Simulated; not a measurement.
# LaTaN₂O: crystal structure

LaTaN₂O, orthorhombic, space group Fmmm (No. 69); a = 7.850 Å, b = 7.973 Å and c = 8.245 Å. Cell and atoms were relaxed with PBEsol.

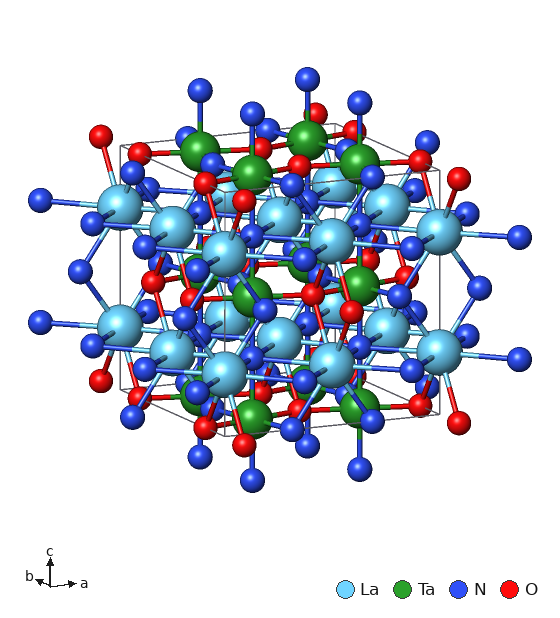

Thin lines mark the conventional cell. Atoms beyond the cell are drawn where they complete the neighbours of those inside.

Around each La lie six N and two O, four at 2.50–2.56 Å and four at 2.80 Å. Around each Ta lie four N and two O, at the corners of an octahedron, 2.03–2.06 Å away. Each O is bound to two La and two Ta. The bonds link all atoms into one three-dimensional net.

The conventional cell holds 8 formula units in 516.1 Å³, which makes a density of 9.37 g/cm³. The run says nothing on whether this crystal structure is the stable one.

The run (cell relaxation, PBEsol, LaTaN2O, 10 atoms, k-mesh 12×12×12, cutoff 420 eV) took 6.7 s on 1 × NVIDIA GB200 with 16 threads of Arm Neoverse V2, shared host.
